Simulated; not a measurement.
**BH4+ (singlet): one geometry, many settings at a displaced geometry (v2)**

Aim: run BH4+ (singlet) at one geometry under a spread of methods and options, and see what each costs and gives.

The runs use an electronic-structure code, Gaussian basis; the settings change from run to run.

13 further runs of the same task are left out: 2 for a known fault of the program, 5 that didn't finish, 6 set aside as unsound or not needed.

**1. The geometry**

The geometry is a PBE0/def2-TZVP stationary point (not a proven minimum) with its atoms shifted at random (size 0.100 Å).

5 atoms, charge 1, spin multiplicity 1.

Atoms are counted from 1 here; the program's logs count them from 0.

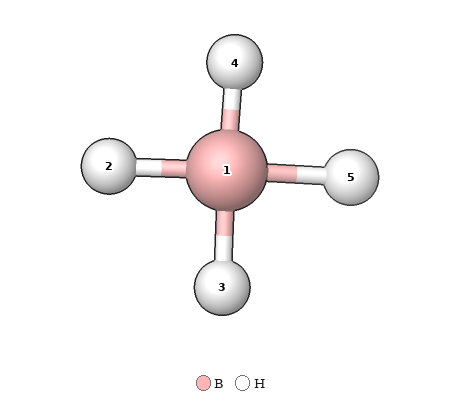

The structure; boron pink, hydrogen white; atoms are numbered from 1 in the order of the file.

**2. CCSD/STO-3G**

in.yaml

```yaml
crystal:
  periodic: [false, false, false]
  atoms:
    - {symbol: B, position_ang: [0.024887, 0.013137, 0.003030]}
    - {symbol: H, position_ang: [-0.155570, 0.882936, 0.864457]}
    - {symbol: H, position_ang: [-0.084690, -0.860880, 0.867615]}
    - {symbol: H, position_ang: [0.041064, 0.783784, -0.836513]}
    - {symbol: H, position_ang: [-0.067734, -0.946742, -0.928059]}
basis:
  gaussian: {orbitals: STO-3G}
total_charge: 1
magnetization: {spin_polarized: true, initial_magnetization: 0}
hamiltonian: {xc: {name: r2SCAN}}
correlation: {method: ccsd, electrons: all}
output: {forces: true}
```

Started as:

```bash
> dft run in.yaml --threads 1 --pin off --events-out ev --progress --plain --max-ram 2393MiB
```

What it wrote:

```text
Functional definition: r2SCAN
  name "r2SCAN"
  cite "Furness, Kaplan, Ning, Perdew & Sun, J. Phys. Chem. Lett. 11, 8208 (2020) doi:10.1021/acs.jpclett.0c02405"
  cite "Furness, Kaplan, Ning, Perdew & Sun, J. Phys. Chem. Lett. 11, 9248 (2020) doi:10.1021/acs.jpclett.0c03077"
  parent r2scan
  parameter k0 = 0.174
  parameter k1 = 0.065
  parameter a1 = 4.9479
  exchange = r2scan_x(k0 = k0, k1 = k1, a1 = a1)
  correlation = r2scan_c
114 factors; integrals over basis functions are off by at most 8.0e-6 eV
mean field evaluation 1: about -719.9181 eV, gradient 2.5e0 eV
mean field evaluation 2: about -719.8502 eV, gradient 2.5e0 eV
mean field evaluation 4: about -719.9087 eV, gradient 3.0e-1 eV
mean field evaluation 8: about -719.9098 eV, gradient 1.6e-3 eV
mean field -719.90983506 eV, -26.4561984660 hartree, gradient 3.8e-7 eV, S^2 0.000000; 0 other end points of the search recorded, 0 dependent functions left out
reference -713.78576953 eV, -26.2311432087 hartree; 4, 4 occupied and 5, 5 virtual orbitals, 114 factors
second order -1.44927642 eV of doubles, -0.02957089 eV of singles
cycle   1  -1.86588064 eV  change   -3.9e-1 eV  update   5.3e-2
cycle   2  -2.07253653 eV  change   -2.1e-1 eV  update   2.2e-2
cycle   3  -2.07660661 eV  change   -4.1e-3 eV  update   4.0e-3
cycle   4  -2.07834809 eV  change   -1.7e-3 eV  update   9.3e-4
cycle   5  -2.07791039 eV  change    4.4e-4 eV  update   2.1e-4
cycle   6  -2.07796022 eV  change   -5.0e-5 eV  update   7.6e-5
cycle   7  -2.07798663 eV  change   -2.6e-5 eV  update   1.5e-5
cycle   8  -2.07797169 eV  change    1.5e-5 eV  update   2.9e-6
cycle   9  -2.07797421 eV  change   -2.5e-6 eV  update   9.6e-7
the calculation of the forces begins
mean field evaluation 16: about -713.7858 eV, gradient 3.6e0 eV
Total energy: -715.86374373 eV, -26.3075073523 hartree
Atom 0 at     0.024887     0.013137     0.003030 Å, force    -0.729763    -2.982583     0.779775 eV/Å
Atom 1 at    -0.155570     0.882936     0.864457 Å, force     0.318937     0.050461     0.179648 eV/Å
Atom 2 at    -0.084690    -0.860880     0.867615 Å, force    -0.037975    -0.067269    -0.151436 eV/Å
Atom 3 at     0.041064     0.783784    -0.836513 Å, force     0.024117     1.848227    -2.139453 eV/Å
Atom 4 at    -0.067734    -0.946742    -0.928059 Å, force     0.424684     1.151164     1.331465 eV/Å
Dipole moment:     0.003742    -0.078646    -0.010081 e Å
```

Run time: 1.7 s. Hardware: 1 thread of AMD EPYC, shared host.

From the report: ⟨S²⟩ of the determinant 0.000 (pure singlet: 0.00); correlation -2.0780 eV; T1 0.002; largest double amplitude 0.14. The orbitals are Kohn-Sham ones, so correlation energy and T1 don't compare with those on Hartree-Fock orbitals.

**3. CCSD/def2-mTZVP**

in.yaml: that of step 2 with these lines changed.

```diff
@@ -9,7 +9,7 @@
 basis:
-  gaussian: {orbitals: STO-3G}
+  gaussian: {orbitals: def2-mTZVP}
 total_charge: 1
 magnetization: {spin_polarized: true, initial_magnetization: 0}
-hamiltonian: {xc: {name: r2SCAN}}
-correlation: {method: ccsd, electrons: all}
+hamiltonian: {xc: {name: B3LYP}, pseudopotentials: {relativity: none}}
+correlation: {method: ccsd, electrons: outside_noble_gas}
 output: {forces: true}
```

Same command.

What it wrote:

```text
Functional definition: B3LYP
  name "B3LYP"
  cite "Stephens, Devlin, Chabalowski & Frisch, J. Phys. Chem. 98, 11623 (1994) doi:10.1021/j100096a001"
  cite "Becke, Phys. Rev. A 38, 3098 (1988) doi:10.1103/PhysRevA.38.3098"
  cite "Lee, Yang & Parr, Phys. Rev. B 37, 785 (1988) doi:10.1103/PhysRevB.37.785"
  cite "Vosko, Wilk & Nusair, Can. J. Phys. 58, 1200 (1980) doi:10.1139/p80-159"
  parameter a0 = 0.2
  parameter ax = 0.72
  parameter ac = 0.81
  exchange = (1 - a0 - ax)*slater_x + ax*b88_x + a0*exact_x
  correlation = (1 - ac)*vwn_rpa_c + ac*lyp_c
321 factors; integrals over basis functions are off by at most 8.9e-4 eV
mean field evaluation 1: about -727.0808 eV, gradient 1.9e1 eV
mean field evaluation 2: about -727.0658 eV, gradient 1.9e1 eV
mean field evaluation 4: about -729.2932 eV, gradient 9.6e-1 eV
mean field evaluation 8: about -729.3000 eV, gradient 7.7e-3 eV
mean field -729.29995049 eV, -26.8012788433 hartree, gradient 1.7e-6 eV, S^2 0.000000; 0 other end points of the search recorded, 0 dependent functions left out
1 core orbitals not correlated: weight in the atoms' cores, before any rotation towards them, 1.000 or more for the frozen orbitals, at most 0.000 for the correlated occupied ones
reference -722.14255916 eV, -26.5382495632 hartree; 3, 3 occupied and 27, 27 virtual orbitals, 321 factors
second order -2.59147217 eV of doubles, -0.10053074 eV of singles
cycle   1  -3.10710812 eV  change   -4.2e-1 eV  update   5.2e-2
cycle   2  -3.28719116 eV  change   -1.8e-1 eV  update   2.0e-2
cycle   3  -3.29563111 eV  change   -8.4e-3 eV  update   4.7e-3
cycle   4  -3.29721233 eV  change   -1.6e-3 eV  update   1.3e-3
cycle   5  -3.29695330 eV  change    2.6e-4 eV  update   4.0e-4
cycle   6  -3.29693727 eV  change    1.6e-5 eV  update   1.1e-4
cycle   7  -3.29697474 eV  change   -3.7e-5 eV  update   3.3e-5
cycle   8  -3.29696771 eV  change    7.0e-6 eV  update   8.2e-6
cycle   9  -3.29696570 eV  change    2.0e-6 eV  update   2.1e-6
cycle  10  -3.29696595 eV  change   -2.5e-7 eV  update   5.9e-7
the calculation of the forces begins
mean field evaluation 16: about -722.1426 eV, gradient 7.0e0 eV
Total energy: -725.43952511 eV, -26.6594108271 hartree
Atom 0 at     0.024887     0.013137     0.003030 Å, force    -0.784929    -2.365180     0.664918 eV/Å
Atom 1 at    -0.155570     0.882936     0.864457 Å, force     0.373314    -0.345811    -0.241049 eV/Å
Atom 2 at    -0.084690    -0.860880     0.867615 Å, force     0.005574     0.333278    -0.500900 eV/Å
Atom 3 at     0.041064     0.783784    -0.836513 Å, force    -0.001874     1.113843    -1.315109 eV/Å
Atom 4 at    -0.067734    -0.946742    -0.928059 Å, force     0.407915     1.263870     1.392139 eV/Å
Dipole moment:    -0.010241    -0.061397    -0.011199 e Å
```

Wall time 2.4 s (1 thread of AMD EPYC, shared host).

From the report: ⟨S²⟩ of the determinant 0.000 (pure singlet: 0.00); correlation -3.2970 eV; T1 0.007; largest double amplitude 0.12. The orbitals are Kohn-Sham ones, so correlation energy and T1 don't compare with those on Hartree-Fock orbitals.

**4. CCSD(T)/cc-pVTZ-DK**

in.yaml

```yaml
crystal:
  periodic: [false, false, false]
  atoms:
    - {symbol: B, position_ang: [0.024887, 0.013137, 0.003030]}
    - {symbol: H, position_ang: [-0.155570, 0.882936, 0.864457]}
    - {symbol: H, position_ang: [-0.084690, -0.860880, 0.867615]}
    - {symbol: H, position_ang: [0.041064, 0.783784, -0.836513]}
    - {symbol: H, position_ang: [-0.067734, -0.946742, -0.928059]}
basis:
  gaussian: {orbitals: cc-pVTZ-DK}
total_charge: 1
magnetization: {spin_polarized: false}
hamiltonian: {xc: {name: r2SCAN}}
correlation: {method: ccsd_t, electrons: valence}
```

Launched as before.

What it wrote:

```text
Functional definition: r2SCAN
  name "r2SCAN"
  cite "Furness, Kaplan, Ning, Perdew & Sun, J. Phys. Chem. Lett. 11, 8208 (2020) doi:10.1021/acs.jpclett.0c02405"
  cite "Furness, Kaplan, Ning, Perdew & Sun, J. Phys. Chem. Lett. 11, 9248 (2020) doi:10.1021/acs.jpclett.0c03077"
  parent r2scan
  parameter k0 = 0.174
  parameter k1 = 0.065
  parameter a1 = 4.9479
  exchange = r2scan_x(k0 = k0, k1 = k1, a1 = a1)
  correlation = r2scan_c
468 factors; integrals over basis functions are off by at most 1.4e-3 eV
mean field evaluation 1: about -726.5674 eV, gradient 2.8e1 eV
mean field evaluation 2: about -726.5592 eV, gradient 2.8e1 eV
mean field evaluation 4: about -728.8251 eV, gradient 3.0e0 eV
mean field evaluation 8: about -728.8683 eV, gradient 5.8e-2 eV
mean field evaluation 16: about -728.8683 eV, gradient 3.4e-6 eV
mean field -728.86833888 eV, -26.7854174092 hartree, gradient 3.4e-6 eV, S^2 0.000000; 0 other end points of the search recorded, 0 dependent functions left out
1 core orbitals not correlated: weight in the atoms' cores, before any rotation towards them, 1.000 or more for the frozen orbitals, at most 0.000 for the correlated occupied ones
reference -722.61833553 eV, -26.5557340225 hartree; 3, 3 occupied and 82, 82 virtual orbitals, 468 factors
second order -3.61421390 eV of doubles, -0.07161826 eV of singles
cycle   1  -4.11071913 eV  change   -4.3e-1 eV  update   4.8e-2
cycle   2  -4.29071356 eV  change   -1.8e-1 eV  update   1.8e-2
cycle   3  -4.29443723 eV  change   -3.7e-3 eV  update   4.2e-3
cycle   4  -4.29520785 eV  change   -7.7e-4 eV  update   1.6e-3
cycle   5  -4.29517891 eV  change    2.9e-5 eV  update   4.0e-4
cycle   6  -4.29507835 eV  change    1.0e-4 eV  update   1.2e-4
cycle   7  -4.29512932 eV  change   -5.1e-5 eV  update   4.1e-5
cycle   8  -4.29513236 eV  change   -3.0e-6 eV  update   1.1e-5
cycle   9  -4.29512675 eV  change    5.6e-6 eV  update   2.8e-6
perturbative correction -0.11508055 eV, -0.0042291322 hartree
Total energy: -727.02854283 eV, -26.7178061515 hartree
Relativity: scalar
```

Wall time 3.7 s (1 thread of AMD EPYC, shared host).

From the report: correlation -4.4102 eV; T1 0.008; largest double amplitude 0.11. The orbitals are Kohn-Sham ones, so correlation energy and T1 don't compare with those on Hartree-Fock orbitals.

**5. BCCD on RHF/STO-3G**

in.yaml: that of step 4 with these lines changed.

```diff
@@ -9,6 +9,6 @@
 basis:
-  gaussian: {orbitals: cc-pVTZ-DK}
+  gaussian: {orbitals: STO-3G}
 total_charge: 1
 magnetization: {spin_polarized: false}
-hamiltonian: {xc: {name: r2SCAN}}
-correlation: {method: ccsd_t, electrons: valence}
+correlation: {method: bccd, electrons: outside_noble_gas}
+output: {forces: true}
```

The command is unchanged.

What it wrote:

```text
Functional definition: HF
  name "HF"
  cite "Fock, Z. Phys. 61, 126 (1930) doi:10.1007/BF01340294"
  parent pbe
  exchange = exact_x
  correlation = 0
114 factors; integrals over basis functions are off by at most 8.0e-6 eV
mean field evaluation 1: about -713.4263 eV, gradient 9.6e0 eV
mean field evaluation 2: about -713.4174 eV, gradient 9.5e0 eV
mean field evaluation 4: about -713.8174 eV, gradient 1.6e-1 eV
mean field evaluation 8: about -713.8174 eV, gradient 7.2e-5 eV
mean field evaluation 16: about -713.8174 eV, gradient 4.5e-3 eV
mean field -713.81740558 eV, -26.2323058121 hartree, gradient 2.3e-6 eV, S^2 0.000000; 1 other end points of the search recorded, 0 dependent functions left out
1 core orbitals not correlated: weight in the atoms' cores, before any rotation towards them, 1.000 or more for the frozen orbitals, at most 0.000 for the correlated occupied ones
reference -713.81740558 eV, -26.2323058121 hartree; 3, 3 occupied and 5, 5 virtual orbitals, 114 factors
second order -1.40649258 eV of doubles, -0.00000000 eV of singles
cycle   1  -1.80822894 eV  change   -4.0e-1 eV  update   5.5e-2
cycle   2  -2.02417603 eV  change   -2.2e-1 eV  update   2.2e-2
cycle   3  -2.02778601 eV  change   -3.6e-3 eV  update   4.2e-3
cycle   4  -2.02951500 eV  change   -1.7e-3 eV  update   9.4e-4
cycle   5  -2.02928870 eV  change    2.3e-4 eV  update   2.5e-4
cycle   6  -2.02920392 eV  change    8.5e-5 eV  update   9.0e-5
cycle   7  -2.02927459 eV  change   -7.1e-5 eV  update   1.7e-5
cycle   8  -2.02925550 eV  change    1.9e-5 eV  update   3.9e-6
cycle   9  -2.02925213 eV  change    3.4e-6 eV  update   1.3e-6
the calculation of the forces begins
Total energy: -715.84665771 eV, -26.3068794525 hartree
Atom 0 at     0.024887     0.013137     0.003030 Å, force    -0.728842    -2.981322     0.779624 eV/Å
Atom 1 at    -0.155570     0.882936     0.864457 Å, force     0.318273     0.053923     0.183381 eV/Å
Atom 2 at    -0.084690    -0.860880     0.867615 Å, force    -0.038172    -0.070119    -0.148923 eV/Å
Atom 3 at     0.041064     0.783784    -0.836513 Å, force     0.024361     1.850169    -2.142030 eV/Å
Atom 4 at    -0.067734    -0.946742    -0.928059 Å, force     0.424380     1.147349     1.327948 eV/Å
Dipole moment:     0.003722    -0.078645    -0.010092 e Å
```

It took 0.27 s on 1 thread of AMD EPYC, shared host.

From the report: correlation -2.0293 eV; largest double amplitude 0.14.

[end of part 1 of 2]
